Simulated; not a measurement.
## Geometry relaxation of Al10Ru5N (part 1 of 3)

System: Al10Ru5N (slab, 16 atoms in the cell).
Method: DFT r2SCAN, scalar-relativistic, plane waves, PAW, no spin polarisation.

The structure derives from a Materials Project entry. The input holds or restrains some coordinates. Forces given for the steps count only the free coordinates. It belongs to a series of runs on one base structure; here: N put at a bridge Al-Ru site.

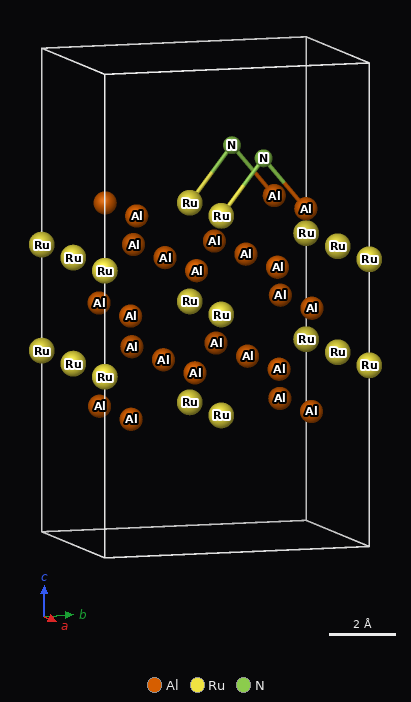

Fig. 1: The structure as given in the input (ball-and-stick view of the 2 × 1 repeat of the cell, with the vacuum cut short, seen slightly off an axis). An atom can appear more than once, as a periodic image.

Input
```yaml
crystal:
  lattice:
    - [3.12182051, 0.0, 0.0]
    - [0.0, 8.4449834117, 0.0]
    - [0.0, 0.0, 25.24364102]
  atoms:
    - { symbol: Al, position: [0.5, 0.8409059644, 0.3367184628] }
    - { symbol: Al, position: [0.5, 0.1590940356, 0.3367184628] }
    - { symbol: Ru, position: [0.5, 0.5, 0.3367184628] }
    - { symbol: Al, position: [0.0, 0.3409059644, 0.398552263] }
    - { symbol: Al, position: [0.0, 0.6590940356, 0.398552263] }
    - { symbol: Ru, position: [0.0, 0.0, 0.398552263] }
    - { symbol: Al, position: [0.5, 0.8427834726, 0.4621487543] }
    - { symbol: Al, position: [0.5, 0.1572165274, 0.4621487543] }
    - { symbol: Ru, position: [0.5, 0.5, 0.4592696317] }
    - { symbol: Al, position: [0.0, 0.3470736707, 0.5225550554] }
    - { symbol: Al, position: [0.0, 0.6529263293, 0.5225550554] }
    - { symbol: Ru, position: [0.0, 0.0, 0.5273489447] }
    - { symbol: Al, position: [0.5, 0.8198592686, 0.5834219762] }
    - { symbol: Al, position: [0.5, 0.1801407314, 0.5834219762] }
    - { symbol: Ru, position: [0.5, 0.5, 0.5791762171] }
    - { symbol: "N", position: [0.5, 0.6599296343, 0.6468042751] }
basis:
  ecutwfc: 500
kpoints:
  mp_grid: { grid: [9, 4, 1] }
hamiltonian:
  xc: r2scan
scf:
  occupations: { method: gaussian, width: 0.1 }
output:
  forces: true
  eigenvalues: true
  write_density: true
  write_potential: true
  elf: true
  volumetric_format: npy
relax:
  adjacent_minimum: "off"
  f_tol: 0.03
  max_steps: 70
  constraints: [{ sites: [0, 1, 2, 3, 4, 5] }]
efield:
  axis: 3
  dipole_correction: true
  ramp_width: 0.04
```

Launched with:
```bash
dft run input.yaml --threads 2 --pin off --max-ram 5120MiB --backend cpu --events-out ev --progress --plain --runs-dir out
```

The program's output
```
Engine: dft, x86_64-unknown-linux-gnu
Pseudopotentials: kind: paw
Pseudopotential: Al, paw, valence charge 3, recommended cutoff 500 eV (meta_gga), Al.paw
Pseudopotential: Ru, paw, valence charge 16, recommended cutoff 500 eV (meta_gga), Ru.paw
Pseudopotential: N, paw, valence charge 5, recommended cutoff 500 eV (meta_gga), N.paw
Functional definition: r2SCAN
  parameter k0 = 0.174
  parameter k1 = 0.065
  parameter a1 = 4.9479
  exchange = r2scan_x(k0 = k0, k1 = k1, a1 = a1)
  correlation = r2scan_c
Crystal: 16 atoms, lattice volume = 665.516 Å³
Basis set: ecut = 500 eV, 16965 PW (Γ), exchange–correlation on 96×256×768 points (64 copies of the dense FFT grid, shifted against one another)
Bands: 74, of which v1, the nominal top of the filled ones, is band 58 counted from 1 (57 counted from 0)
Symmetry: 2 space group operations
Space group: Pm (ITA 6), of the structure as read, at distance tolerance 8.7e-5 Å
k-points: 15 of 36 (time reversal used)
Non-local potential: Al, projectors of the file, l = 0: 2, l = 1: 2, l = 2: 1
Non-local potential: Ru, projectors of the file, l = 0: 3, l = 1: 2, l = 2: 2, l = 3: 1
Non-local potential: N, projectors of the file, l = 0: 2, l = 1: 2, l = 2: 1
PAW form: soft (Blöchl's): semilocal exchange-correlation on the pseudo side does not see the compensation charge
PAW frozen core: Al, regenerated for the run's functional (the file was generated under x = pbe(κ = 0.804, μ = 0.2195149727645171), c = pbe(β = 0.06672455060314922))
PAW frozen core: Ru, regenerated for the run's functional (the file was generated under x = pbe(κ = 0.804, μ = 0.2195149727645171), c = pbe(β = 0.06672455060314922))
PAW frozen core: N, regenerated for the run's functional (the file was generated under x = pbe(κ = 0.804, μ = 0.2195149727645171), c = pbe(β = 0.06672455060314922))
PAW one-centre angular grid: Al, 302 points (default); XC on 160 Gauss nodes
PAW one-centre angular grid: Ru, 590 points (default); XC on 160 Gauss nodes
PAW one-centre angular grid: N, 302 points (default); XC on 160 Gauss nodes
Initial density: superposition of atomic densities (neutral atoms: chi_scale 0, normalization atom), corrected by the library's trained network
Initial wavefunctions: pseudopotential atomic-orbital guess
Functional: x = r2scan, c = r2scan; τ floored in thin density (d = 2e-4 eV/Å³)
SCF iter   1: F=—  HF=-35242.720611 eV  |F-HF|=—  |Δ(HF+E_count)|=         —  Δρ=6.86e-3  dr2=5.71e-1  dr2_τ=1.76e-1  ethr=1.77e-3  p=-0.231 e·Å  D=-6.28e-2 V/Å  ΔV_dip=1.59 eV  dr2_dipole=1.27e-3  V_vac-E_F(+/−)=5.93/4.34 eV  ⟨swp⟩=8.9  Hψ=5645  notcnv=0  defer=23
efield: sawtooth ramp at fractional position 0.9718 (placed from the atoms, in the widest stretch of the axis that holds none; the zero of the levels goes with the place), width 0.0400; the density the first Hamiltonian is built on has a dipole p = -0.231 e·Å; the dipole correction subtracts the counter field D = -6.28e-2 V/Å, which shifts the + side's vacuum level by +1.59 eV against the − side's; the planar-averaged density in the ramp window peaks in size at 1.5e-5 e/Å³
preconditioner: auto → LDOS  [metal: Δε(μ)=0.063 eV  Ē_g=6.209 eV  σ=0.100 eV  W_gap=0.34  n_scr=74 (ndim 8)  ℏωp=12.5 eV  f_vac=0.580  D(μ)=7.77/eV (n_scr^D=32)  β→1.0]
SCF iter   2: F=—  HF=-35242.821749 eV  |F-HF|=—  |Δ(HF+E_count)|=   1.01e-1  Δρ=4.19e-3  dr2=3.42e-1  dr2_τ=2.45e-2  ethr=4.96e-4  p=-0.236 e·Å  D=-6.42e-2 V/Å  ΔV_dip=1.62 eV  dr2_dipole=2.91e-3  V_vac-E_F(+/−)=5.89/4.27 eV  ⟨swp⟩=2.9  Hψ=2125  notcnv=0  defer=127
SCF iter   3: F=—  HF=-35242.807290 eV  |F-HF|=—  |Δ(HF+E_count)|=   1.45e-2  Δρ=1.48e-3  dr2=3.75e-2  dr2_τ=2.61e-3  ethr=2.97e-4  p=-0.234 e·Å  D=-6.37e-2 V/Å  ΔV_dip=1.61 eV  dr2_dipole=4.88e-3  V_vac-E_F(+/−)=5.93/4.32 eV  ⟨swp⟩=2.0  Hψ=1461  notcnv=0  defer=127
SCF iter   4: F=—  HF=-35242.807182 eV  |F-HF|=—  |Δ(HF+E_count)|=   1.08e-4  Δρ=1.08e-3  dr2=1.77e-2  dr2_τ=1.35e-3  ethr=3.26e-5  p=-0.233 e·Å  D=-6.33e-2 V/Å  ΔV_dip=1.60 eV  dr2_dipole=1.00e-3  V_vac-E_F(+/−)=5.94/4.34 eV  ⟨swp⟩=3.1  Hψ=1888  notcnv=0  defer=127
SCF iter   5: F=—  HF=-35242.806322 eV  |F-HF|=—  |Δ(HF+E_count)|=   8.60e-4  Δρ=3.30e-4  dr2=1.53e-3  dr2_τ=1.24e-4  ethr=1.54e-5  p=-0.233 e·Å  D=-6.33e-2 V/Å  ΔV_dip=1.60 eV  dr2_dipole=7.11e-6  V_vac-E_F(+/−)=5.94/4.34 eV  ⟨swp⟩=2.0  Hψ=1315  notcnv=0  defer=127
SCF iter   6: F=—  HF=-35242.806491 eV  |F-HF|=—  |Δ(HF+E_count)|=   1.69e-4  Δρ=1.91e-4  dr2=5.58e-4  dr2_τ=1.74e-5  ethr=1.33e-6  p=-0.232 e·Å  D=-6.31e-2 V/Å  ΔV_dip=1.59 eV  dr2_dipole=5.24e-6  V_vac-E_F(+/−)=5.94/4.35 eV  ⟨swp⟩=2.0  Hψ=1501  notcnv=0  defer=127
SCF iter   7: F=—  HF=-35242.806504 eV  |F-HF|=—  |Δ(HF+E_count)|=   1.35e-5  Δρ=1.12e-4  dr2=1.84e-4  dr2_τ=4.01e-6  ethr=4.85e-7  p=-0.232 e·Å  D=-6.30e-2 V/Å  ΔV_dip=1.59 eV  dr2_dipole=5.18e-6  V_vac-E_F(+/−)=5.95/4.36 eV  ⟨swp⟩=2.1  Hψ=1417  notcnv=0  defer=127
SCF iter   8: F=—  HF=-35242.806519 eV  |F-HF|=—  |Δ(HF+E_count)|=   1.46e-5  Δρ=5.12e-5  dr2=3.93e-5  dr2_τ=1.55e-6  ethr=1.60e-7  p=-0.231 e·Å  D=-6.28e-2 V/Å  ΔV_dip=1.59 eV  dr2_dipole=2.77e-7  V_vac-E_F(+/−)=5.95/4.36 eV  ⟨swp⟩=2.1  Hψ=1447  notcnv=0  defer=127
SCF iter   9: F=-35242.806520 eV  HF=-35242.806520 eV  |F-HF|=2.93e-7  |Δ(HF+E_count)|=   1.01e-6  Δρ=2.01e-5  dr2=5.35e-6  dr2_τ=2.01e-7  ethr=1.96e-8  p=-0.231 e·Å  D=-6.28e-2 V/Å  ΔV_dip=1.58 eV  dr2_dipole=1.91e-7  V_vac-E_F(+/−)=5.95/4.36 eV  ⟨swp⟩=29.5  Hψ=13508  notcnv=0
SCF 1 converged in 9 iterations: F = -35242.806520 eV  dr2 = 5.35e-6
  Residual-converged pass: ⟨swp⟩=1.2  Hψ=1184  notcnv=0  max |occ|·‖R‖ = 7.1e-9 eV (tolerance 1.0e-8 eV)  dr2=5.35e-6  dr2_τ=2.01e-7  dr2_onsite=8.43e-8  max |Δocc| = 1.3e-10
  greatest PAW one-centre occupation: 0.998 electrons in one spin orbital (limit 2), on the Ru atom at site 2 (counted from 0), in its partial waves of l = 1
relax step   1: F+E_penalty+E_count = -35242.80651983 eV  Δ(F+E_penalty+E_count) = +0.000e0 eV  max|allowed force component| = 4.479e0 eV/Å  Δτ_max = 0.0000 Å  (9 SCF iters, dr2 threshold 2.25e-5 eV, accepted)
Initial density: handed on by an earlier stage of this run
Initial wavefunctions: those handed on with the density
SCF iter   1: F=—  HF=-35243.540021 eV  |F-HF|=—  |Δ(HF+E_count)|=         —  Δρ=1.39e-2  dr2=5.60e0  dr2_τ=2.90e0  ethr=3.10e-3  p=-0.231 e·Å  D=-6.28e-2 V/Å  ΔV_dip=1.58 eV  dr2_dipole=1.70e0  V_vac-E_F(+/−)=5.76/4.18 eV  ⟨swp⟩=3.3  Hψ=3316  notcnv=0  defer=96
efield: sawtooth ramp at fractional position 0.9718 (handed on by an earlier solve), width 0.0400; the density the first Hamiltonian is built on has a dipole p = -0.231 e·Å; the dipole correction subtracts the counter field D = -6.28e-2 V/Å, which shifts the + side's vacuum level by +1.58 eV against the − side's; the planar-averaged density in the ramp window peaks in size at 2.4e-6 e/Å³
preconditioner: auto → LDOS  [metal: Δε(μ)=0.026 eV  Ē_g=6.306 eV  σ=0.100 eV  W_gap=0.15  n_scr=74 (ndim 8)  ℏωp=12.5 eV  f_vac=0.580  D(μ)=8.15/eV (n_scr^D=34)  β→1.0]
SCF iter   2: F=—  HF=-35244.112435 eV  |F-HF|=—  |Δ(HF+E_count)|=   5.72e-1  Δρ=5.66e-3  dr2=5.60e-1  dr2_τ=6.81e-2  ethr=3.10e-3  p=-0.124 e·Å  D=-3.38e-2 V/Å  ΔV_dip=0.85 eV  dr2_dipole=1.47e-1  V_vac-E_F(+/−)=5.24/4.39 eV  ⟨swp⟩=2.2  Hψ=1976  notcnv=0  defer=127
SCF iter   3: F=—  HF=-35244.117884 eV  |F-HF|=—  |Δ(HF+E_count)|=   5.45e-3  Δρ=2.68e-3  dr2=1.18e-1  dr2_τ=2.70e-3  ethr=4.87e-4  p=-0.133 e·Å  D=-3.63e-2 V/Å  ΔV_dip=0.92 eV  dr2_dipole=1.09e-2  V_vac-E_F(+/−)=5.29/4.38 eV  ⟨swp⟩=2.0  Hψ=1631  notcnv=0  defer=127
SCF iter   4: F=—  HF=-35244.115933 eV  |F-HF|=—  |Δ(HF+E_count)|=   1.95e-3  Δρ=1.98e-3  dr2=4.88e-2  dr2_τ=1.62e-3  ethr=1.02e-4  p=-0.131 e·Å  D=-3.57e-2 V/Å  ΔV_dip=0.90 eV  dr2_dipole=1.52e-3  V_vac-E_F(+/−)=5.27/4.37 eV  ⟨swp⟩=2.0  Hψ=1547  notcnv=0  defer=127
SCF iter   5: F=—  HF=-35244.113124 eV  |F-HF|=—  |Δ(HF+E_count)|=   2.81e-3  Δρ=6.65e-4  dr2=7.61e-3  dr2_τ=3.79e-4  ethr=4.24e-5  p=-0.128 e·Å  D=-3.47e-2 V/Å  ΔV_dip=0.88 eV  dr2_dipole=6.84e-5  V_vac-E_F(+/−)=5.25/4.37 eV  ⟨swp⟩=2.9  Hψ=1966  notcnv=0  defer=127
SCF iter   6: F=—  HF=-35244.113289 eV  |F-HF|=—  |Δ(HF+E_count)|=   1.65e-4  Δρ=3.29e-4  dr2=1.46e-3  dr2_τ=4.66e-5  ethr=6.62e-6  p=-0.127 e·Å  D=-3.46e-2 V/Å  ΔV_dip=0.87 eV  dr2_dipole=4.20e-5  V_vac-E_F(+/−)=5.25/4.37 eV  ⟨swp⟩=2.3  Hψ=1483  notcnv=0  defer=127
SCF iter   7: F=—  HF=-35244.113617 eV  |F-HF|=—  |Δ(HF+E_count)|=   3.29e-4  Δρ=1.39e-4  dr2=2.46e-4  dr2_τ=1.29e-5  ethr=1.27e-6  p=-0.127 e·Å  D=-3.46e-2 V/Å  ΔV_dip=0.87 eV  dr2_dipole=1.28e-5  V_vac-E_F(+/−)=5.25/4.38 eV  ⟨swp⟩=2.1  Hψ=1419  notcnv=0  defer=127
SCF iter   8: F=-35244.113627 eV  HF=-35244.113629 eV  |F-HF|=2.64e-6  |Δ(HF+E_count)|=   1.19e-5  Δρ=4.50e-5  dr2=3.08e-5  dr2_τ=1.84e-6  ethr=8.70e-8  p=-0.128 e·Å  D=-3.48e-2 V/Å  ΔV_dip=0.88 eV  dr2_dipole=3.25e-6  V_vac-E_F(+/−)=5.25/4.38 eV  ⟨swp⟩=27.5  Hψ=13632  notcnv=0
SCF 2 converged in 8 iterations: F = -35244.113627 eV  dr2 = 3.08e-5
[... from here on the iterations of each SCF are left out, up to the last one ...]
relax step   2: F+E_penalty+E_count = -35244.11362660 eV  Δ(F+E_penalty+E_count) = -1.307e0 eV  max|allowed force component| = 2.539e0 eV/Å  Δτ_max = 0.1962 Å  (8 SCF iters, dr2 threshold 1.00e-4 eV, accepted)
efield: sawtooth ramp at fractional position 0.9718 (handed on by an earlier solve), width 0.0400; the density the first Hamiltonian is built on has a dipole p = -0.128 e·Å; the dipole correction subtracts the counter field D = -3.48e-2 V/Å, which shifts the + side's vacuum level by +0.88 eV against the − side's; the planar-averaged density in the ramp window peaks in size at 1.1e-6 e/Å³
preconditioner: auto → LDOS  [metal: Δε(μ)=0.048 eV  Ē_g=6.396 eV  σ=0.100 eV  W_gap=0.26  n_scr=74 (ndim 8)  ℏωp=12.5 eV  f_vac=0.584  D(μ)=6.25/eV (n_scr^D=28)  β→1.0]
SCF 3 converged in 8 iterations: F = -35244.259786 eV  dr2 = 6.58e-5
relax step   3: F+E_penalty+E_count = -35244.25978564 eV  Δ(F+E_penalty+E_count) = -1.462e-1 eV  max|allowed force component| = 1.711e0 eV/Å  Δτ_max = 0.2000 Å  (8 SCF iters, dr2 threshold 1.00e-4 eV, accepted)
efield: sawtooth ramp at fractional position 0.9718 (handed on by an earlier solve), width 0.0400; the density the first Hamiltonian is built on has a dipole p = -0.090 e·Å; the dipole correction subtracts the counter field D = -2.45e-2 V/Å, which shifts the + side's vacuum level by +0.62 eV against the − side's; the planar-averaged density in the ramp window peaks in size at 2.7e-6 e/Å³
preconditioner: auto → LDOS  [metal: Δε(μ)=0.043 eV  Ē_g=6.458 eV  σ=0.100 eV  W_gap=0.24  n_scr=74 (ndim 8)  ℏωp=12.5 eV  f_vac=0.583  D(μ)=6.47/eV (n_scr^D=28)  β→1.0]
SCF 4 converged in 6 iterations: F = -35244.368513 eV  dr2 = 7.60e-5
relax step   4: F+E_penalty+E_count = -35244.36851299 eV  Δ(F+E_penalty+E_count) = -1.087e-1 eV  max|allowed force component| = 1.629e0 eV/Å  Δτ_max = 0.1479 Å  (6 SCF iters, dr2 threshold 1.00e-4 eV, accepted)
efield: sawtooth ramp at fractional position 0.9718 (handed on by an earlier solve), width 0.0400; the density the first Hamiltonian is built on has a dipole p = -0.032 e·Å; the dipole correction subtracts the counter field D = -8.80e-3 V/Å, which shifts the + side's vacuum level by +0.22 eV against the − side's; the planar-averaged density in the ramp window peaks in size at 2.2e-6 e/Å³
preconditioner: auto → LDOS  [metal: Δε(μ)=0.065 eV  Ē_g=6.399 eV  σ=0.100 eV  W_gap=0.33  n_scr=74 (ndim 8)  ℏωp=12.5 eV  f_vac=0.582  D(μ)=7.29/eV (n_scr^D=28)  β→1.0]
SCF 5 converged in 6 iterations: F = -35244.443093 eV  dr2 = 5.48e-5
relax step   5: F+E_penalty+E_count = -35244.44309313 eV  Δ(F+E_penalty+E_count) = -7.458e-2 eV  max|allowed force component| = 2.521e-1 eV/Å  Δτ_max = 0.0698 Å  (6 SCF iters, dr2 threshold 1.00e-4 eV, accepted)
efield: sawtooth ramp at fractional position 0.9718 (handed on by an earlier solve), width 0.0400; the density the first Hamiltonian is built on has a dipole p = -0.057 e·Å; the dipole correction subtracts the counter field D = -1.56e-2 V/Å, which shifts the + side's vacuum level by +0.39 eV against the − side's; the planar-averaged density in the ramp window peaks in size at 2.7e-6 e/Å³
preconditioner: auto → LDOS  [metal: Δε(μ)=0.012 eV  Ē_g=6.406 eV  σ=0.100 eV  W_gap=0.07  n_scr=74 (ndim 8)  ℏωp=12.5 eV  f_vac=0.583  D(μ)=6.86/eV (n_scr^D=28)  β→1.0]
SCF 6 converged in 7 iterations: F = -35244.450943 eV  dr2 = 1.60e-6
```

The r2SCAN relaxation behind this (16 atoms in its input) needed 25 min (wall time) on 2 threads of Intel Xeon at 2.5 GHz (Skylake/Cascade Lake), with a peak memory of 2.6 GiB. The host was shared, so the time is rough. The program was a development build.
